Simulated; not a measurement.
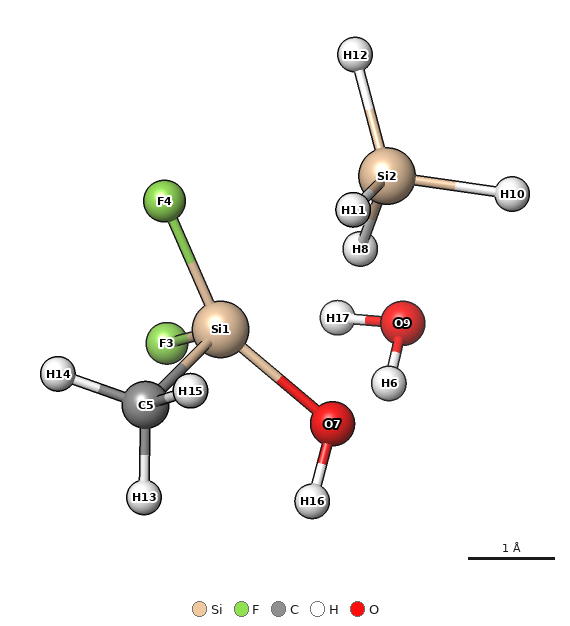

The input geometry (ball-and-stick view, seen at a tilt; atoms are numbered from 1 in the order of the input). Bond lengths as drawn: C–H 1.09 Å, C–Si 1.85 Å, F–Si 1.60 to 1.66 Å, H–O 0.93 to 0.96 Å, H–Si 1.47 to 1.61 Å and O–Si 1.71 Å.

## Geometry relaxation, with input and output: CH$_{10}$F$_{2}$O$_{2}$Si$_{2}$ (part 1 of 5)

System: CH$_{10}$F$_{2}$O$_{2}$Si$_{2}$.
Method: RKS PBE0-D4/def2-TZVP.

The geometry is a transition state displaced along its imaginary mode. The reaction was set up to form Si1–O7, H6–O9 and Si2–H8 and to break Si1–Si2, H6–O7 and H8–O9 (atoms counted from 1 in the order of the input); sticks are drawn by distance alone. Figures and captions count atoms from 1; the log counts them from 0 in places.

Input
```yaml
crystal:
  periodic: [false, false, false]
  atoms:
    - {symbol: Si, position_ang: [-0.489331, 0.570344, 0.101620]}
    - {symbol: Si, position_ang: [1.574409, -0.446366, -1.248936]}
    - {symbol: F, position_ang: [-1.975214, 0.306693, -0.434175]}
    - {symbol: F, position_ang: [-0.038619, 1.603981, -1.120012]}
    - {symbol: C, position_ang: [-0.309381, 1.803311, 1.471433]}
    - {symbol: H, position_ang: [-0.819140, -2.013645, 0.019392]}
    - {symbol: O, position_ang: [-0.290883, -0.825315, 1.072806]}
    - {symbol: H, position_ang: [0.088854, -1.055973, -1.100381]}
    - {symbol: O, position_ang: [-0.882579, -2.290807, -0.862067]}
    - {symbol: H, position_ang: [2.255905, -1.736591, -1.036843]}
    - {symbol: H, position_ang: [2.234141, 0.511834, -0.281432]}
    - {symbol: H, position_ang: [1.778810, 0.079471, -2.614792]}
    - {symbol: H, position_ang: [-0.874324, 1.486409, 2.353618]}
    - {symbol: H, position_ang: [-0.654551, 2.788584, 1.160894]}
    - {symbol: H, position_ang: [0.740647, 1.886693, 1.767818]}
    - {symbol: H, position_ang: [-0.632073, -0.728562, 1.960454]}
    - {symbol: H, position_ang: [-1.706673, -1.940263, -1.209298]}
basis:
  gaussian: {orbitals: def2-TZVP}
hamiltonian: {xc: pbe0, dispersion: d4}
relax: {f_tol: 0.005, max_steps: 200}
```

Run on 4 CPU threads and a GPU, shared host.

Launched with:
```bash
dft run in.yaml --threads 4 --pin off --events-out ev --progress --plain --max-ram 46080MiB --backend cuda --devices 0, --max-vram 37GiB
```

Output
```
Functional definition: PBE0
  name "PBE0"
  cite "Adamo & Barone, J. Chem. Phys. 110, 6158 (1999) doi:10.1063/1.478522"
  cite "Perdew, Burke & Ernzerhof, Phys. Rev. Lett. 77, 3865 (1996) doi:10.1103/PhysRevLett.77.3865"
  parent pbe
  parameter a = 0.25
  parameter kappa = 0.804
  parameter beta = 0.06672455060314922
  exchange = (1 - a)*pbe_x(kappa = kappa, mu = beta*pi^2/3) + a*exact_x
  correlation = pbe_c(beta = beta)
1770 factors; their error is unknown
mean field evaluation 1: about -26460.8719 eV, gradient 8.8e1 eV
mean field evaluation 2: about -26449.6071 eV, gradient 1.2e2 eV
mean field evaluation 4: about -26473.6179 eV, gradient 4.3e0 eV
mean field evaluation 8: about -26473.6540 eV, gradient 8.7e-2 eV
mean field evaluation 16: about -26473.7408 eV, gradient 1.0e-4 eV
mean field -26473.74081991 eV, -972.8920305855 hartree, gradient 2.9e-5 eV, S^2 0.000000; 0 other end points of the search recorded, 0 dependent functions left out
the calculation of the forces begins
reference -26473.74085682 eV, -972.8920319420 hartree; 39, 39 occupied and 250, 250 virtual orbitals, 1770 factors
relax step   1: F+E_penalty+E_count = -26474.09171697 eV  Δ(F+E_penalty+E_count) = +0.000e0 eV  max|allowed force component| = 3.091e0 eV/Å  Δτ_max = 0.0000 Å  (28 SCF iters, accepted)
these checks for a lower state are left out or cut short: starts, cluster_reference, orbital_swaps, neighbouring_geometries, increment
1770 factors; their error is unknown
mean field -26474.22678928 eV, -972.9098896307 hartree, gradient 2.4e-5 eV, S^2 0.000000; 0 other end points of the search recorded, 0 dependent functions left out
the calculation of the forces begins
reference -26474.22682695 eV, -972.9098910149 hartree; 39, 39 occupied and 250, 250 virtual orbitals, 1770 factors
relax step   2: F+E_penalty+E_count = -26474.57097920 eV  Δ(F+E_penalty+E_count) = -4.793e-1 eV  max|allowed force component| = 1.382e0 eV/Å  Δτ_max = 0.1354 Å  (30 SCF iters, accepted)
[... from here on the SCF iterations and repeated set-up lines of each step are left out, up to the last step ...]
relax step   3: F+E_penalty+E_count = -26474.98993411 eV  Δ(F+E_penalty+E_count) = -4.190e-1 eV  max|allowed force component| = 1.154e0 eV/Å  Δτ_max = 0.1948 Å  (29 SCF iters, accepted)
relax step   4: F+E_penalty+E_count = -26475.37009032 eV  Δ(F+E_penalty+E_count) = -3.802e-1 eV  max|allowed force component| = 1.106e0 eV/Å  Δτ_max = 0.2000 Å  (32 SCF iters, accepted)
relax step   5: F+E_penalty+E_count = -26475.80781682 eV  Δ(F+E_penalty+E_count) = -4.377e-1 eV  max|allowed force component| = 1.030e0 eV/Å  Δτ_max = 0.1941 Å  (29 SCF iters, accepted)
relax step   6: F+E_penalty+E_count = -26476.08139143 eV  Δ(F+E_penalty+E_count) = -2.736e-1 eV  max|allowed force component| = 9.502e-1 eV/Å  Δτ_max = 0.1950 Å  (29 SCF iters, accepted)
relax step   7: F+E_penalty+E_count = -26476.22092426 eV  Δ(F+E_penalty+E_count) = -1.395e-1 eV  max|allowed force component| = 5.542e-1 eV/Å  Δτ_max = 0.2000 Å  (28 SCF iters, accepted)
relax step   8: F+E_penalty+E_count = -26476.28360181 eV  Δ(F+E_penalty+E_count) = -6.268e-2 eV  max|allowed force component| = 4.321e-1 eV/Å  Δτ_max = 0.1990 Å  (28 SCF iters, accepted)
relax step   9: F+E_penalty+E_count = -26476.30898401 eV  Δ(F+E_penalty+E_count) = -2.538e-2 eV  max|allowed force component| = 1.696e-1 eV/Å  Δτ_max = 0.2000 Å  (29 SCF iters, accepted)
relax step  10: F+E_penalty+E_count = -26476.31150768 eV  Δ(F+E_penalty+E_count) = -2.524e-3 eV  max|allowed force component| = 1.828e-1 eV/Å  Δτ_max = 0.1263 Å  (28 SCF iters, accepted)
relax step  11: F+E_penalty+E_count = -26476.30997929 eV  Δ(F+E_penalty+E_count) = +1.528e-3 eV  max|allowed force component| = 4.374e-1 eV/Å  Δτ_max = 0.0327 Å  (30 SCF iters, rejected (line search))
relax step  12: F+E_penalty+E_count = -26476.31384633 eV  Δ(F+E_penalty+E_count) = -2.339e-3 eV  max|allowed force component| = 7.480e-2 eV/Å  Δτ_max = 0.0159 Å  (31 SCF iters, accepted)
relax step  13: F+E_penalty+E_count = -26476.31888759 eV  Δ(F+E_penalty+E_count) = -5.041e-3 eV  max|allowed force component| = 4.127e-2 eV/Å  Δτ_max = 0.1000 Å  (28 SCF iters, accepted)
relax step  14: F+E_penalty+E_count = -26476.26068031 eV  Δ(F+E_penalty+E_count) = +5.821e-2 eV  max|allowed force component| = 1.645e0 eV/Å  Δτ_max = 0.1466 Å  (30 SCF iters, rejected (line search))
relax step  15: F+E_penalty+E_count = -26476.32258482 eV  Δ(F+E_penalty+E_count) = -3.697e-3 eV  max|allowed force component| = 8.889e-2 eV/Å  Δτ_max = 0.0732 Å  (30 SCF iters, accepted)
relax step  16: F+E_penalty+E_count = -26476.32420083 eV  Δ(F+E_penalty+E_count) = -1.616e-3 eV  max|allowed force component| = 2.301e-1 eV/Å  Δτ_max = 0.0714 Å  (30 SCF iters, accepted)
relax step  17: F+E_penalty+E_count = -26476.32680130 eV  Δ(F+E_penalty+E_count) = -2.600e-3 eV  max|allowed force component| = 2.155e-1 eV/Å  Δτ_max = 0.0753 Å  (30 SCF iters, accepted)
relax step  18: F+E_penalty+E_count = -26476.33070393 eV  Δ(F+E_penalty+E_count) = -3.903e-3 eV  max|allowed force component| = 3.826e-1 eV/Å  Δτ_max = 0.1648 Å  (28 SCF iters, accepted)
relax step  19: F+E_penalty+E_count = -26476.33230446 eV  Δ(F+E_penalty+E_count) = -1.601e-3 eV  max|allowed force component| = 5.389e-1 eV/Å  Δτ_max = 0.1170 Å  (30 SCF iters, accepted)
relax step  20: F+E_penalty+E_count = -26476.32379735 eV  Δ(F+E_penalty+E_count) = +8.507e-3 eV  max|allowed force component| = 7.200e-1 eV/Å  Δτ_max = 0.1763 Å  (29 SCF iters, rejected (line search))
relax step  21: F+E_penalty+E_count = -26476.33982346 eV  Δ(F+E_penalty+E_count) = -7.519e-3 eV  max|allowed force component| = 1.089e-1 eV/Å  Δτ_max = 0.0881 Å  (31 SCF iters, accepted)
relax step  22: F+E_penalty+E_count = -26476.34357092 eV  Δ(F+E_penalty+E_count) = -3.747e-3 eV  max|allowed force component| = 1.840e-1 eV/Å  Δτ_max = 0.0960 Å  (30 SCF iters, accepted)
relax step  23: F+E_penalty+E_count = -26476.34683798 eV  Δ(F+E_penalty+E_count) = -3.267e-3 eV  max|allowed force component| = 3.713e-1 eV/Å  Δτ_max = 0.1275 Å  (29 SCF iters, accepted)
relax step  24: F+E_penalty+E_count = -26476.35044702 eV  Δ(F+E_penalty+E_count) = -3.609e-3 eV  max|allowed force component| = 3.156e-1 eV/Å  Δτ_max = 0.0969 Å  (30 SCF iters, accepted)
relax step  25: F+E_penalty+E_count = -26476.34995557 eV  Δ(F+E_penalty+E_count) = +4.915e-4 eV  max|allowed force component| = 7.191e-1 eV/Å  Δτ_max = 0.1733 Å  (29 SCF iters, rejected (line search))
relax step  26: F+E_penalty+E_count = -26476.35631234 eV  Δ(F+E_penalty+E_count) = -5.865e-3 eV  max|allowed force component| = 7.851e-2 eV/Å  Δτ_max = 0.0866 Å  (30 SCF iters, accepted)
relax step  27: F+E_penalty+E_count = -26476.35915393 eV  Δ(F+E_penalty+E_count) = -2.842e-3 eV  max|allowed force component| = 2.164e-1 eV/Å  Δτ_max = 0.0990 Å  (30 SCF iters, accepted)
relax step  28: F+E_penalty+E_count = -26476.36269922 eV  Δ(F+E_penalty+E_count) = -3.545e-3 eV  max|allowed force component| = 2.804e-1 eV/Å  Δτ_max = 0.1471 Å  (29 SCF iters, accepted)
relax step  29: F+E_penalty+E_count = -26476.36604381 eV  Δ(F+E_penalty+E_count) = -3.345e-3 eV  max|allowed force component| = 2.133e-1 eV/Å  Δτ_max = 0.0565 Å  (30 SCF iters, accepted)
relax step  30: F+E_penalty+E_count = -26476.37298683 eV  Δ(F+E_penalty+E_count) = -6.943e-3 eV  max|allowed force component| = 1.898e-1 eV/Å  Δτ_max = 0.1955 Å  (28 SCF iters, accepted)
relax step  31: F+E_penalty+E_count = -26476.37646639 eV  Δ(F+E_penalty+E_count) = -3.480e-3 eV  max|allowed force component| = 2.970e-1 eV/Å  Δτ_max = 0.1562 Å  (29 SCF iters, accepted)
relax step  32: F+E_penalty+E_count = -26476.37794354 eV  Δ(F+E_penalty+E_count) = -1.477e-3 eV  max|allowed force component| = 3.562e-1 eV/Å  Δτ_max = 0.1330 Å  (29 SCF iters, accepted)
relax step  33: F+E_penalty+E_count = -26476.38241851 eV  Δ(F+E_penalty+E_count) = -4.475e-3 eV  max|allowed force component| = 1.577e-1 eV/Å  Δτ_max = 0.2000 Å  (29 SCF iters, accepted)
relax step  34: F+E_penalty+E_count = -26476.39418631 eV  Δ(F+E_penalty+E_count) = -1.177e-2 eV  max|allowed force component| = 2.517e-1 eV/Å  Δτ_max = 0.1905 Å  (29 SCF iters, accepted)
relax step  35: F+E_penalty+E_count = -26476.39992898 eV  Δ(F+E_penalty+E_count) = -5.743e-3 eV  max|allowed force component| = 1.834e-1 eV/Å  Δτ_max = 0.1435 Å  (29 SCF iters, accepted)
relax step  36: F+E_penalty+E_count = -26476.40793251 eV  Δ(F+E_penalty+E_count) = -8.004e-3 eV  max|allowed force component| = 8.473e-2 eV/Å  Δτ_max = 0.0864 Å  (30 SCF iters, accepted)
relax step  37: F+E_penalty+E_count = -26476.38197653 eV  Δ(F+E_penalty+E_count) = +2.596e-2 eV  max|allowed force component| = 1.395e0 eV/Å  Δτ_max = 0.1952 Å  (29 SCF iters, rejected (line search))
relax step  38: F+E_penalty+E_count = -26476.41298349 eV  Δ(F+E_penalty+E_count) = -5.051e-3 eV  max|allowed force component| = 4.569e-2 eV/Å  Δτ_max = 0.0962 Å  (30 SCF iters, accepted)
relax step  39: F+E_penalty+E_count = -26476.41735532 eV  Δ(F+E_penalty+E_count) = -4.372e-3 eV  max|allowed force component| = 2.120e-1 eV/Å  Δτ_max = 0.0967 Å  (29 SCF iters, accepted)
relax step  40: F+E_penalty+E_count = -26476.41992767 eV  Δ(F+E_penalty+E_count) = -2.572e-3 eV  max|allowed force component| = 3.100e-1 eV/Å  Δτ_max = 0.1181 Å  (30 SCF iters, accepted)
relax step  41: F+E_penalty+E_count = -26476.42356118 eV  Δ(F+E_penalty+E_count) = -3.634e-3 eV  max|allowed force component| = 2.575e-1 eV/Å  Δτ_max = 0.0791 Å  (30 SCF iters, accepted)
relax step  42: F+E_penalty+E_count = -26476.42784076 eV  Δ(F+E_penalty+E_count) = -4.280e-3 eV  max|allowed force component| = 1.581e-1 eV/Å  Δτ_max = 0.0864 Å  (30 SCF iters, accepted)
relax step  43: F+E_penalty+E_count = -26476.42969485 eV  Δ(F+E_penalty+E_count) = -1.854e-3 eV  max|allowed force component| = 1.525e-1 eV/Å  Δτ_max = 0.1137 Å  (29 SCF iters, accepted)
relax step  44: F+E_penalty+E_count = -26476.43093601 eV  Δ(F+E_penalty+E_count) = -1.241e-3 eV  max|allowed force component| = 1.214e-1 eV/Å  Δτ_max = 0.0337 Å  (30 SCF iters, accepted)
relax step  45: F+E_penalty+E_count = -26476.43156814 eV  Δ(F+E_penalty+E_count) = -6.321e-4 eV  max|allowed force component| = 7.043e-2 eV/Å  Δτ_max = 0.0110 Å  (32 SCF iters, accepted)
relax step  46: F+E_penalty+E_count = -26476.43197032 eV  Δ(F+E_penalty+E_count) = -4.022e-4 eV  max|allowed force component| = 4.445e-2 eV/Å  Δτ_max = 0.0163 Å  (31 SCF iters, accepted)
relax step  47: F+E_penalty+E_count = -26476.43225707 eV  Δ(F+E_penalty+E_count) = -2.868e-4 eV  max|allowed force component| = 3.338e-2 eV/Å  Δτ_max = 0.0243 Å  (31 SCF iters, accepted)
relax step  48: F+E_penalty+E_count = -26476.43263805 eV  Δ(F+E_penalty+E_count) = -3.810e-4 eV  max|allowed force component| = 5.808e-2 eV/Å  Δτ_max = 0.0482 Å  (30 SCF iters, accepted)
relax step  49: F+E_penalty+E_count = -26476.43293325 eV  Δ(F+E_penalty+E_count) = -2.952e-4 eV  max|allowed force component| = 8.922e-2 eV/Å  Δτ_max = 0.0826 Å  (30 SCF iters, accepted)
relax step  50: F+E_penalty+E_count = -26476.43320686 eV  Δ(F+E_penalty+E_count) = -2.736e-4 eV  max|allowed force component| = 7.826e-2 eV/Å  Δτ_max = 0.0163 Å  (31 SCF iters, accepted)
relax step  51: F+E_penalty+E_count = -26476.43369579 eV  Δ(F+E_penalty+E_count) = -4.889e-4 eV  max|allowed force component| = 4.114e-2 eV/Å  Δτ_max = 0.0295 Å  (31 SCF iters, accepted)
relax step  52: F+E_penalty+E_count = -26476.43408489 eV  Δ(F+E_penalty+E_count) = -3.891e-4 eV  max|allowed force component| = 7.974e-2 eV/Å  Δτ_max = 0.0721 Å  (30 SCF iters, accepted)
relax step  53: F+E_penalty+E_count = -26476.43405688 eV  Δ(F+E_penalty+E_count) = +2.800e-5 eV  max|allowed force component| = 1.636e-1 eV/Å  Δτ_max = 0.0698 Å  (30 SCF iters, rejected (line search))
relax step  54: F+E_penalty+E_count = -26476.43440408 eV  Δ(F+E_penalty+E_count) = -3.192e-4 eV  max|allowed force component| = 7.597e-2 eV/Å  Δτ_max = 0.0341 Å  (30 SCF iters, accepted)
relax step  55: F+E_penalty+E_count = -26476.43470188 eV  Δ(F+E_penalty+E_count) = -2.978e-4 eV  max|allowed force component| = 1.349e-1 eV/Å  Δτ_max = 0.0867 Å  (30 SCF iters, accepted)
relax step  56: F+E_penalty+E_count = -26476.43495327 eV  Δ(F+E_penalty+E_count) = -2.514e-4 eV  max|allowed force component| = 7.689e-2 eV/Å  Δτ_max = 0.0184 Å  (31 SCF iters, accepted)
relax step  57: F+E_penalty+E_count = -26476.43520654 eV  Δ(F+E_penalty+E_count) = -2.533e-4 eV  max|allowed force component| = 2.499e-2 eV/Å  Δτ_max = 0.0349 Å  (31 SCF iters, accepted)
relax step  58: F+E_penalty+E_count = -26476.43559889 eV  Δ(F+E_penalty+E_count) = -3.923e-4 eV  max|allowed force component| = 2.322e-2 eV/Å  Δτ_max = 0.0515 Å  (30 SCF iters, accepted)
relax step  59: F+E_penalty+E_count = -26476.43345575 eV  Δ(F+E_penalty+E_count) = +2.143e-3 eV  max|allowed force component| = 3.327e-1 eV/Å  Δτ_max = 0.1951 Å  (28 SCF iters, rejected (line search))
relax step  60: F+E_penalty+E_count = -26476.43595139 eV  Δ(F+E_penalty+E_count) = -3.525e-4 eV  max|allowed force component| = 8.807e-2 eV/Å  Δτ_max = 0.0936 Å  (30 SCF iters, accepted)
relax step  61: F+E_penalty+E_count = -26476.43611861 eV  Δ(F+E_penalty+E_count) = -1.672e-4 eV  max|allowed force component| = 5.978e-2 eV/Å  Δτ_max = 0.0121 Å  (32 SCF iters, accepted)
relax step  62: F+E_penalty+E_count = -26476.43657054 eV  Δ(F+E_penalty+E_count) = -4.519e-4 eV  max|allowed force component| = 4.945e-2 eV/Å  Δτ_max = 0.0632 Å  (30 SCF iters, accepted)
relax step  63: F+E_penalty+E_count = -26476.43584980 eV  Δ(F+E_penalty+E_count) = +7.207e-4 eV  max|allowed force component| = 2.818e-1 eV/Å  Δτ_max = 0.1724 Å  (29 SCF iters, rejected (line search))
relax step  64: F+E_penalty+E_count = -26476.43707997 eV  Δ(F+E_penalty+E_count) = -5.094e-4 eV  max|allowed force component| = 3.964e-2 eV/Å  Δτ_max = 0.0846 Å  (31 SCF iters, accepted)
relax step  65: F+E_penalty+E_count = -26476.43690562 eV  Δ(F+E_penalty+E_count) = +1.744e-4 eV  max|allowed force component| = 1.819e-1 eV/Å  Δτ_max = 0.0972 Å  (30 SCF iters, rejected (line search))
relax step  66: F+E_penalty+E_count = -26476.43747605 eV  Δ(F+E_penalty+E_count) = -3.961e-4 eV  max|allowed force component| = 3.617e-2 eV/Å  Δτ_max = 0.0484 Å  (31 SCF iters, accepted)
relax step  67: F+E_penalty+E_count = -26476.43775285 eV  Δ(F+E_penalty+E_count) = -2.768e-4 eV  max|allowed force component| = 5.935e-2 eV/Å  Δτ_max = 0.0488 Å  (31 SCF iters, accepted)
relax step  68: F+E_penalty+E_count = -26476.43791866 eV  Δ(F+E_penalty+E_count) = -1.658e-4 eV  max|allowed force component| = 1.507e-1 eV/Å  Δτ_max = 0.0736 Å  (30 SCF iters, accepted)
relax step  69: F+E_penalty+E_count = -26476.43820884 eV  Δ(F+E_penalty+E_count) = -2.902e-4 eV  max|allowed force component| = 9.989e-2 eV/Å  Δτ_max = 0.0241 Å  (32 SCF iters, accepted)
relax step  70: F+E_penalty+E_count = -26476.43851528 eV  Δ(F+E_penalty+E_count) = -3.064e-4 eV  max|allowed force component| = 4.844e-2 eV/Å  Δτ_max = 0.0184 Å  (31 SCF iters, accepted)
relax step  71: F+E_penalty+E_count = -26476.43926384 eV  Δ(F+E_penalty+E_count) = -7.486e-4 eV  max|allowed force component| = 3.289e-2 eV/Å  Δτ_max = 0.0753 Å  (31 SCF iters, accepted)
relax step  72: F+E_penalty+E_count = -26476.43811513 eV  Δ(F+E_penalty+E_count) = +1.149e-3 eV  max|allowed force component| = 2.931e-1 eV/Å  Δτ_max = 0.1907 Å  (28 SCF iters, rejected (line search))
relax step  73: F+E_penalty+E_count = -26476.42976466 eV  Δ(F+E_penalty+E_count) = +9.499e-3 eV  max|allowed force component| = 4.350e-1 eV/Å  Δτ_max = 0.0327 Å  (31 SCF iters, rejected (line search))
relax step  74: F+E_penalty+E_count = -26476.43961408 eV  Δ(F+E_penalty+E_count) = -3.502e-4 eV  max|allowed force component| = 1.526e-2 eV/Å  Δτ_max = 0.0163 Å  (32 SCF iters, accepted)
relax step  75: F+E_penalty+E_count = -26476.44082108 eV  Δ(F+E_penalty+E_count) = -1.207e-3 eV  max|allowed force component| = 1.255e-1 eV/Å  Δτ_max = 0.0984 Å  (30 SCF iters, accepted)
relax step  76: F+E_penalty+E_count = -26476.43944972 eV  Δ(F+E_penalty+E_count) = +1.371e-3 eV  max|allowed force component| = 3.683e-1 eV/Å  Δτ_max = 0.1293 Å  (29 SCF iters, rejected (line search))
relax step  77: F+E_penalty+E_count = -26476.44191366 eV  Δ(F+E_penalty+E_count) = -1.093e-3 eV  max|allowed force component| = 1.035e-1 eV/Å  Δτ_max = 0.0640 Å  (31 SCF iters, accepted)
relax step  78: F+E_penalty+E_count = -26476.44254734 eV  Δ(F+E_penalty+E_count) = -6.337e-4 eV  max|allowed force component| = 1.587e-1 eV/Å  Δτ_max = 0.0727 Å  (31 SCF iters, accepted)
relax step  79: F+E_penalty+E_count = -26476.44310737 eV  Δ(F+E_penalty+E_count) = -5.600e-4 eV  max|allowed force component| = 2.007e-1 eV/Å  Δτ_max = 0.0399 Å  (30 SCF iters, accepted)
relax step  80: F+E_penalty+E_count = -26476.44396692 eV  Δ(F+E_penalty+E_count) = -8.596e-4 eV  max|allowed force component| = 1.416e-1 eV/Å  Δτ_max = 0.0189 Å  (31 SCF iters, accepted)
```

Timing: the PBE0-D4/def2-TZVP run behind this (17 atoms in its input) took 6.3 min of wall time on one NVIDIA H100 GPU, with 4 threads of AMD EPYC 7R13. The machine and GPU were shared, and the program was a development build.
